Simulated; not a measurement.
## Levels of theory for the phonons of Na2WO4 (Fd-3m)

Which level is worth its cost for the vibrations of Na2WO4 (Fd-3m)?

Calculated with an electronic-structure code; DFT PBEsol, scalar-relativistic, plane waves, PAW; PAW set soft_1, in the first sound run; inputs show where later runs differ.

## 1. The structure

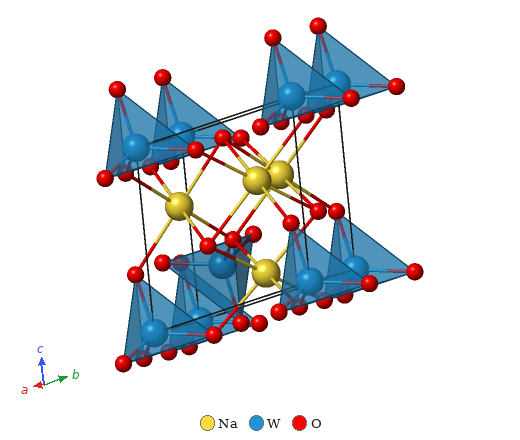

The cell as given, slightly off an axis (sodium yellow, tungsten blue, oxygen red). Some periodic images of atoms are drawn too.

As a file:

```cif
data_structure
_symmetry_space_group_name_H-M 'P 1'
_symmetry_Int_Tables_number 1
_cell_length_a 6.4557
_cell_length_b 6.4557
_cell_length_c 6.4557
_cell_angle_alpha 60.000
_cell_angle_beta 60.000
_cell_angle_gamma 60.000
_cell_volume 190.25
loop_
_atom_site_label
_atom_site_type_symbol
_atom_site_fract_x
_atom_site_fract_y
_atom_site_fract_z
_atom_site_occupancy
Na1 Na 0.62500 0.62500 0.62500 1
Na2 Na 0.12500 0.62500 0.62500 1
Na3 Na 0.62500 0.62500 0.12500 1
Na4 Na 0.62500 0.12500 0.62500 1
W5 W 0.00000 0.00000 0.00000 1
W6 W 0.25000 0.25000 0.25000 1
O7 O 0.88725 0.88725 0.88725 1
O8 O 0.91174 0.36275 0.36275 1
O9 O 0.88725 0.88725 0.33826 1
O10 O 0.36275 0.91174 0.36275 1
O11 O 0.33826 0.88725 0.88725 1
O12 O 0.36275 0.36275 0.36275 1
O13 O 0.88725 0.33826 0.88725 1
O14 O 0.36275 0.36275 0.91174 1
```

## 2. Relaxation

Harmonic phonons are second derivatives at a point where the forces vanish, and they are wanted at zero stress, so atoms and cell are relaxed first.

input.yaml

```yaml
crystal:
  lattice:
    - [0.0, 4.56487, 4.56487]
    - [4.56487, 0.0, 4.56487]
    - [4.56487, 4.56487, 0.0]
  atoms:
    - { symbol: Na, position: [0.625, 0.625, 0.625] }
    - { symbol: Na, position: [0.125, 0.625, 0.625] }
    - { symbol: Na, position: [0.625, 0.625, 0.125] }
    - { symbol: Na, position: [0.625, 0.125, 0.625] }
    - { symbol: W, position: [0.0, 0.0, 0.0] }
    - { symbol: W, position: [0.25, 0.25, 0.25] }
    - { symbol: O, position: [0.887246, 0.887246, 0.887246] }
    - { symbol: O, position: [0.911738, 0.362754, 0.362754] }
    - { symbol: O, position: [0.887246, 0.887246, 0.338262] }
    - { symbol: O, position: [0.362754, 0.911738, 0.362754] }
    - { symbol: O, position: [0.338262, 0.887246, 0.887246] }
    - { symbol: O, position: [0.362754, 0.362754, 0.362754] }
    - { symbol: O, position: [0.887246, 0.338262, 0.887246] }
    - { symbol: O, position: [0.362754, 0.362754, 0.911738] }
kpoints:
  mp_grid: { grid: [4, 4, 4] }
hamiltonian:
  xc: pbesol
  pseudopotentials: { kind: paw, paw: { folder: soft_1 }, xc_functional: pbe }
scf:
  occupations: { method: gaussian, width: 0.02 }
output:
  forces: true
  stress: true
  eigenvalues: true
relax:
  adjacent_minimum: "off"
  f_tol: 0.005
  max_steps: 80
  cell: { stress_tol: 0.05 }
```

Run with:

```
$ dft run input.yaml --threads 16 --pin off --max-ram 61440MiB --backend cuda --events-out ev --progress --plain --runs-dir out
```

Numbers of over 12 decimals in the logs are rounded to 6 here.

What it wrote:

```text
Engine: dft, aarch64-unknown-linux-gnu
Pseudopotentials: kind: paw
Pseudopotential: Na, paw, valence charge 9, recommended cutoff 420 eV (normal), soft_1/Na.paw
Pseudopotential: W, paw, valence charge 14, recommended cutoff 420 eV (normal), soft_1/W.paw
Pseudopotential: O, paw, valence charge 6, recommended cutoff 420 eV (normal), soft_1/O.paw
Functional definition: PBEsol
  exchange = pbesol_x
  correlation = pbesol_c
[...]
Crystal: 14 atoms, lattice volume = 190.246 Å³
Basis set: ecut = 420 eV, 3719 PW (Γ), exchange–correlation on 90×90×90 points (8 copies of the dense FFT grid, shifted against one another)
Bands: 70, of which v1, the nominal top of the filled ones, is band 56 counted from 1 (55 counted from 0)
Symmetry: 48 space group operations
Space group: Fd-3m (ITA 227), of the structure as read, at distance tolerance 5.8e-5 Å
k-points: 8 of 64
Non-local potential: Na, projectors of the file, l = 0: 3, l = 1: 2, l = 2: 1
Non-local potential: W, projectors of the file, l = 0: 3, l = 1: 2, l = 2: 2, l = 3: 1
Non-local potential: O, projectors of the file, l = 0: 2, l = 1: 2, l = 2: 1
PAW form: soft (Blöchl's): semilocal exchange-correlation on the pseudo side does not see the compensation charge
PAW frozen core: Na, regenerated for the run's functional, and the local potential with it (the file was generated under x = pbe(κ = 0.804, μ = 0.219515), c = pbe(β = 0.066725))
PAW frozen core: W, regenerated for the run's functional, and the local potential with it (the file was generated under x = pbe(κ = 0.804, μ = 0.219515), c = pbe(β = 0.066725))
PAW frozen core: O, regenerated for the run's functional, and the local potential with it (the file was generated under x = pbe(κ = 0.804, μ = 0.219515), c = pbe(β = 0.066725))
PAW one-centre angular grid: Na, 110 points (default); XC on 64 Gauss nodes
PAW one-centre angular grid: W, 590 points (default); XC on 64 Gauss nodes
PAW one-centre angular grid: O, 110 points (default); XC on 64 Gauss nodes
Initial density: superposition of atomic densities (chi_scale 0.1, normalization cell, long waves kept (reshape's long-wave potential 0.16 eV rms))
Initial wavefunctions: pseudopotential atomic-orbital guess
[...]
Functional: x = pbesol(κ = 0.804, μ = 0.123457), c = pbesol(β = 0.046)
SCF iter   1: F=—  HF=-30925.286545 eV  |F-HF|=—  |Δ(HF+E_count)|=         —  Δρ=1.04e-1  dr2=3.35e1  ethr=3.10e-3  ⟨swp⟩=6.0  Hψ=1854  notcnv=0  defer=23
preconditioner: auto → Resta (q_TF=auto, 2.498 Å⁻¹)  ε∞=3.8  [insulator: Δε(μ)=4.744 eV  Ē_g=12.969 eV  σ=0.020 eV  W_gap=1.00  n_scr=58 (ndim 8)  ℏωp=21.5 eV  f_vac=0.000  D(μ)=0.00/eV (n_scr^D=0)  ε∞_Penn≈3.8]
SCF iter   2: F=—  HF=-30917.002258 eV  |F-HF|=—  |Δ(HF+E_count)|=    8.28e0  Δρ=5.09e-2  dr2=4.32e0  ethr=3.10e-3  ⟨swp⟩=3.0  Hψ=1196  notcnv=0  defer=54
[...]
SCF iter   9: F=-30915.385083 eV  HF=-30915.385083 eV  |F-HF|=3.14e-9  |Δ(HF+E_count)|=   1.00e-7  Δρ=2.46e-6  dr2=1.50e-8  ethr=8.93e-11  ⟨swp⟩=12.0  Hψ=2510  notcnv=0
SCF 1 converged in 9 iterations: F = -30915.385083 eV  dr2 = 1.50e-8
  greatest PAW one-centre occupation: 1.000 electrons in one spin orbital (limit 2), on the W atom at site 5 (counted from 0), in its partial waves of l = 0
relax step   1: F+E_penalty+E_count = -30915.38508317 eV  Δ(F+E_penalty+E_count) = +0.000e0 eV  max|allowed force component| = 1.387e-1 eV/Å  Δτ_max = 0.0000 Å  P = +0.458 GPa  Ω = 190.246 Å³  (9 SCF iters, dr2 threshold 1.00e-7 eV, accepted)
[...]
Crystal: 14 atoms, lattice volume = 189.786 Å³
[...]
iter 1 solved again at ethr=1.43e-6 eV; its pass at ethr=3.10e-3 eV (dr2=1.60e-3 eV) is discarded
SCF iter   1: F=—  HF=-30915.391282 eV  |F-HF|=—  |Δ(HF+E_count)|=         —  Δρ=6.99e-4  dr2=1.76e-3  ethr=1.43e-6  ⟨swp⟩=2.6  Hψ=2061  notcnv=0
preconditioner: auto → Resta (q_TF=auto, 2.499 Å⁻¹)  ε∞=3.4  [insulator: Δε(μ)=4.957 eV  Ē_g=16.297 eV  σ=0.020 eV  W_gap=1.00  n_scr=58 (ndim 8)  ℏωp=25.3 eV  f_vac=0.048  D(μ)=0.00/eV (n_scr^D=0)  ε∞_Penn≈3.4]
SCF iter   2: F=—  HF=-30915.391119 eV  |F-HF|=—  |Δ(HF+E_count)|=   1.63e-4  Δρ=3.42e-4  dr2=1.74e-4  ethr=1.43e-6  ⟨swp⟩=2.0  Hψ=676  notcnv=0
[...]
SCF 2 converged in 5 iterations: F = -30915.391376 eV  dr2 = 1.58e-7
relax step   2: F+E_penalty+E_count = -30915.39137551 eV  Δ(F+E_penalty+E_count) = -6.292e-3 eV  max|allowed force component| = 7.985e-3 eV/Å  Δτ_max = 0.0057 Å  P = -0.184 GPa  Ω = 189.786 Å³  energy of the carried Pulay correction = +9.146e-4 eV  (5 SCF iters, dr2 threshold 1.20e-6 eV, accepted)
[...]
SCF 3 converged in 6 iterations: F = -30915.393332 eV  dr2 = 1.17e-8
relax step   3: F+E_penalty+E_count = -30915.39333159 eV  Δ(F+E_penalty+E_count) = -1.956e-3 eV  max|allowed force component| = 7.293e-4 eV/Å  Δτ_max = 0.0022 Å  P = -0.020 GPa  Ω = 189.085 Å³  energy of the carried Pulay correction = +2.314e-3 eV  (6 SCF iters, dr2 threshold 8.45e-8 eV, accepted)
[...]
SCF 4 converged in 5 iterations: F = -30915.391223 eV  dr2 = 1.07e-10
relax step   4: F+E_penalty+E_count = -30915.39122350 eV  Δ(F+E_penalty+E_count) = +2.108e-3 eV  max|allowed force component| = 7.253e-4 eV/Å  Δτ_max = 0.0000 Å  P = -0.041 GPa  Ω = 189.085 Å³  stress off target by 4.11e-2 GPa  SCF on the basis re-selected at this cell (its energy is not comparable with the rows above)  (5 SCF iters)
[...]
SCF converged after 5 iterations
[...]
atom  11  O      0.00072531    -0.00072531    -0.00072531
  atom  12  O     -0.00072531    -0.00072531    -0.00072531
  atom  13  O     -0.00072531     0.00072531    -0.00072531
  atom  14  O      0.00072531     0.00072531    -0.00072531
  max |Σ_I F_I| component: 9.87e-18 eV/Å
--- Stress (GPa, compression-positive) ---
       -0.041083      -0.000000      -0.000000
       -0.000000      -0.041083      -0.000000
       -0.000000      -0.000000      -0.041083
  P = ⅓ Tr σ = -0.0411 GPa (-0.411 kbar)
--- Band table (eV; the first three rows and the last of 8) ---
  k-point 0: bands = [... 52 lower, 4.1320, 4.2593, 4.2593, 4.2593, 9.2341, 9.5310, 9.5310, 9.6643, ... 1 higher]
  k-point 1: bands = [... 52 lower, 4.0687, 4.1953, 4.1953, 4.2116, 9.5594, 9.5594, 9.7141, 9.7141, ... 1 higher]
  k-point 2: bands = [... 52 lower, 4.0812, 4.1175, 4.1175, 4.1464, 9.5856, 9.5856, 9.7654, 9.7654, ... 1 higher]
  k-point 7: bands = [... 52 lower, 4.0236, 4.0236, 4.0279, 4.0279, 9.5644, 9.5644, 9.7716, 9.7716, ... 1 higher]
--- Relaxed structure (3 steps of the walk, 3 accepted, 1 SCFs on fresh bases) ---
  F+E_penalty+E_count = -30915.39122350 eV   max|allowed force component| = 7.253e-4 eV/Å   (the final SCF, on the basis selected at the relaxed cell)
  cell:  # Å, volume = 189.0848 Å³
    - [0, 4.555565, 4.555565]
    - [4.555565, 0, 4.555565]
    - [4.555565, 4.555565, 0]
  atoms:
    - { symbol: Na, position: [0.625, 0.625, 0.625] }
    - { symbol: Na, position: [0.125000, 0.625, 0.625] }
    - { symbol: Na, position: [0.625, 0.625, 0.125000] }
    - { symbol: Na, position: [0.625, 0.125000, 0.625] }
    - { symbol: W, position: [0, 0, 0] }
    - { symbol: W, position: [0.25, 0.25, 0.25] }
    - { symbol: O, position: [0.886747, 0.886747, 0.886747] }
    - { symbol: O, position: [0.910241, 0.363253, 0.363253] }
    - { symbol: O, position: [0.886747, 0.886747, 0.339759] }
    - { symbol: O, position: [0.363253, 0.910241, 0.363253] }
    - { symbol: O, position: [0.339759, 0.886747, 0.886747] }
    - { symbol: O, position: [0.363253, 0.363253, 0.363253] }
    - { symbol: O, position: [0.886747, 0.339759, 0.886747] }
    - { symbol: O, position: [0.363253, 0.363253, 0.910241] }
```

The job ended after 2.3 s (1 × NVIDIA GB200 with 16 threads of Arm Neoverse V2, shared host; peak memory 1.1 GiB; 6.4 s of CPU time).

The steps of the relaxation:

```
step  energy less that of the first step (eV)  largest force component (eV/Å)  pressure (GPa)  volume (Å³)
   1                                   0.0000                          0.1387            0.46       190.25
   2                                  -0.0063                          0.0080           -0.18       189.79
   3                                  -0.0082                          0.0007           -0.02       189.08
   4                                  -0.0061                          0.0007           -0.04       189.08
```

The log counts 1 steps on a newly chosen plane-wave basis, not all of them marked here; energy and pressure can jump at such steps.

Forces are held to the 48 operations that the run works with; a distortion that breaks them can't arise in this run.

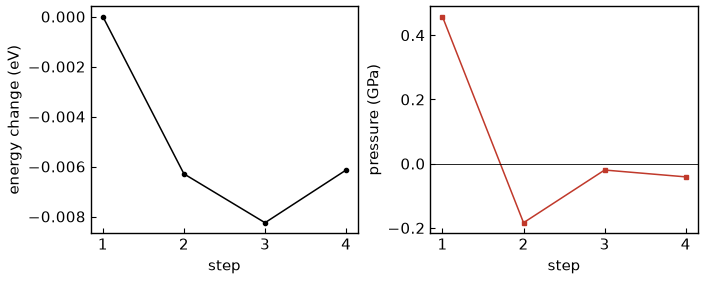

Energy and pressure along the relaxation.

```
conventional cell, symmetrised  before  after  change
                         a (Å)   9.130  9.111  -0.2 %
                         b (Å)   9.130  9.111  -0.2 %
                         c (Å)   9.130  9.111  -0.2 %
              volume (Å³/atom)   13.59  13.51  -0.6 %
```

This step gave:

```yaml
pressure: -0.04108 GPa
gap_on_the_k_mesh: 4.975 eV
volume_per_atom: 13.51 Å³
direct_gap_on_mesh: 4.975 eV
```

In this step the volume went from 13.59 to 13.51 Å³/atom.

## 3. Relaxing to small forces for the phonons

Phonons need a cell at rest on their own settings, so the relaxation is repeated with tight tolerances on forces and stress, using the mesh and the filling of the phonon run that follows.

input.yaml

```yaml
crystal:
  lattice:
    - [0.0, 4.5555647008, 4.5555647008]
    - [4.5555647008, 0.0, 4.5555647008]
    - [4.5555647008, 4.5555647008, 0.0]
  atoms:
    - { symbol: Na, position: [0.625, 0.625, 0.625] }
    - { symbol: Na, position: [0.125, 0.625, 0.625] }
    - { symbol: Na, position: [0.625, 0.625, 0.125] }
    - { symbol: Na, position: [0.625, 0.125, 0.625] }
    - { symbol: W, position: [0.0, 0.0, 0.0] }
    - { symbol: W, position: [0.25, 0.25, 0.25] }
    - { symbol: O, position: [0.8867470427, 0.8867470427, 0.8867470427] }
    - { symbol: O, position: [0.9102411281, 0.3632529573, 0.3632529573] }
    - { symbol: O, position: [0.8867470427, 0.8867470427, 0.3397588719] }
    - { symbol: O, position: [0.3632529573, 0.9102411281, 0.3632529573] }
    - { symbol: O, position: [0.3397588719, 0.8867470427, 0.8867470427] }
    - { symbol: O, position: [0.3632529573, 0.3632529573, 0.3632529573] }
    - { symbol: O, position: [0.8867470427, 0.3397588719, 0.8867470427] }
    - { symbol: O, position: [0.3632529573, 0.3632529573, 0.9102411281] }
kpoints:
  mp_grid: { grid: [4, 4, 4] }
hamiltonian:
  xc: pbesol
  pseudopotentials: { kind: paw, paw: { folder: soft_1 }, xc_functional: pbe }
scf:
  occupations: { method: fixed }
output:
  forces: true
  stress: true
  eigenvalues: true
relax:
  adjacent_minimum: "off"
  f_tol: 0.001
  max_steps: 60
  cell: { stress_tol: 0.01 }
```

What it wrote:

```text
[...]
Crystal: 14 atoms, lattice volume = 189.085 Å³
Basis set: ecut = 420 eV, 3695 PW (Γ), exchange–correlation on 90×90×90 points (8 copies of the dense FFT grid, shifted against one another)
Bands: 70, of which v1, the nominal top of the filled ones, is band 56 counted from 1 (55 counted from 0)
Symmetry: 48 space group operations
[...]
k-points: 8 of 64
[...]
- { symbol: W, position: [0, 0, 0] }
    - { symbol: W, position: [0.25, 0.25, 0.25] }
    - { symbol: O, position: [0.886728, 0.886728, 0.886728] }
    - { symbol: O, position: [0.910185, 0.363272, 0.363272] }
    - { symbol: O, position: [0.886728, 0.886728, 0.339815] }
    - { symbol: O, position: [0.363272, 0.910185, 0.363272] }
    - { symbol: O, position: [0.339815, 0.886728, 0.886728] }
    - { symbol: O, position: [0.363272, 0.363272, 0.363272] }
    - { symbol: O, position: [0.886728, 0.339815, 0.886728] }
    - { symbol: O, position: [0.363272, 0.363272, 0.910185] }
[key lines of the parts left out:]
SCF converged after 6 iterations
P = ⅓ Tr σ = -0.0021 GPa (-0.021 kbar)
```

Run time: 2.1 s. Hardware: 1 × NVIDIA GB200 with 16 threads; peak memory 1.1 GiB; 5.7 s of CPU time.

Little changed from the start: no atom moved by 0.005 Å and no cell edge by 0.1 %.

This step gave:

```yaml
pressure: -0.002122 GPa
gap_on_the_k_mesh: 4.977 eV
volume_per_atom: 13.50 Å³
direct_gap_on_mesh: 4.977 eV
```

The largest force component left is 0.033 meV/Å and the pressure is -0.002 GPa, within the tolerances set. The cell now holds 13.50 Å³/atom.

[end of part 1 of 3]

[Logs are printed without paths, hosts, clocks, repeated set-up lines and the standing remarks that a program may print on its own settings, such as how far it seeks lower states.]

[Hosts, paths, dates, database ids (printed as entryN), source tags and the programs' standing remarks are cut or masked in the printed files.]
